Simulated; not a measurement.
# V_O(1) in NbInO₄ by LDA and r²SCAN

An O vacancy (V_O(1)) in NbInO₄ (P2/c), in a supercell of 48 atoms, run with LDA and with r²SCAN, both on PBEsol geometries. Chemical potentials are those of the pure elements in each functional. For O this is the O-rich limit, where the defect costs the most; other conditions shift all charge states alike. Each panel has its own valence edge at zero. The table lists the levels that lie inside the gap in both.

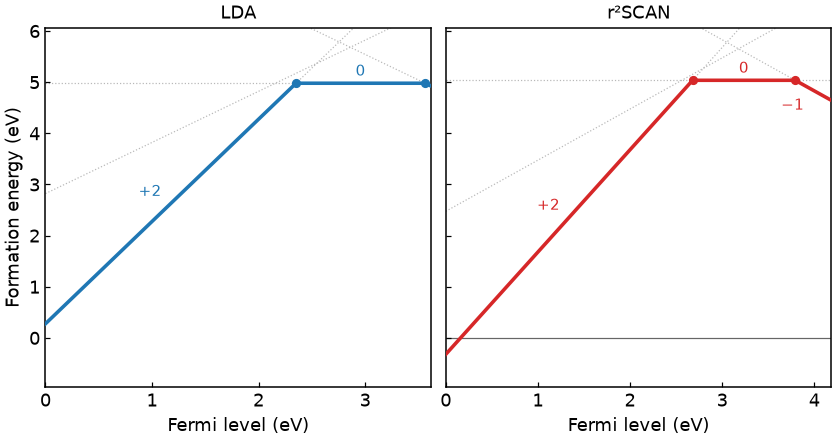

| level above the valence edge (eV) | LDA | r²SCAN |
| --- | --- | --- |
| ε(+2/0) | 2.35 | 2.68 |
| ε(0/−1) | 3.56 | 3.79 |
| gap | 3.62 | 4.19 |

The gap opens from 3.62 eV in LDA to 4.19 eV in r²SCAN. Through the gap the lowest state goes +2 → 0 → −1 in both. Of the levels inside both gaps, counted from each one's valence edge, ε(+2/0) moves the most, up by 0.33 eV. Under these conditions the neutral defect costs 4.98 eV in LDA and 5.03 eV in r²SCAN. Charge states from +2 to −1 were run. Levels within about 0.2 eV of a band edge can't be told from shallow ones in a cell of 48 atoms. Where a line runs below zero the crystal would take up the defect until the Fermi level has moved. Dotted lines continue the other charge states.

Unless a measurement is named, the values are calculated.

Measured cost of this study's runs, whether or not they are used above, all on 4 threads of Arm Neoverse V2, shared host:

| run | level | formula | atoms | charge | k-mesh | cutoff | wall time |
| --- | --- | --- | --- | --- | --- | --- | --- |
| SCF | LDA, spin-polarised | Nb8In8O31 | 47 | -1 | 1×1×1 | 420 eV | 13 s |
| SCF | LDA | Nb8In8O31 | 47 | 0 | 1×1×1 | 420 eV | 4.9 s |
| SCF | LDA, spin-polarised | Nb8In8O31 | 47 | +1 | 1×1×1 | 420 eV | 13 s |
| SCF | LDA | Nb8In8O31 | 47 | +2 | 1×1×1 | 420 eV | 4.7 s |
| SCF | LDA | NbInO4 | 48 | 0 | 1×1×1 | 420 eV | 5.9 s |
| place-levels (post-processing) | LDA | Nb8In8O31 | 47 | 0 | – | – | 0.28 s |
| SCF | r2SCAN, spin-polarised | Nb8In8O31 | 47 | -1 | 1×1×1 | 500 eV | 29 s |
| SCF | r2SCAN | Nb8In8O31 | 47 | 0 | 1×1×1 | 500 eV | 9.2 s |
| SCF | r2SCAN, spin-polarised | Nb8In8O31 | 47 | +1 | 1×1×1 | 500 eV | 33 s |
| SCF | r2SCAN | Nb8In8O31 | 47 | +2 | 1×1×1 | 500 eV | 9.5 s |
| SCF | r2SCAN | NbInO4 | 48 | 0 | 1×1×1 | 500 eV | 10 s |
| place-levels (post-processing) | r2SCAN | Nb8In8O31 | 47 | 0 | – | – | 0.31 s |

Each time is that of one step. Some steps read the files of earlier runs, which need not all be listed here.
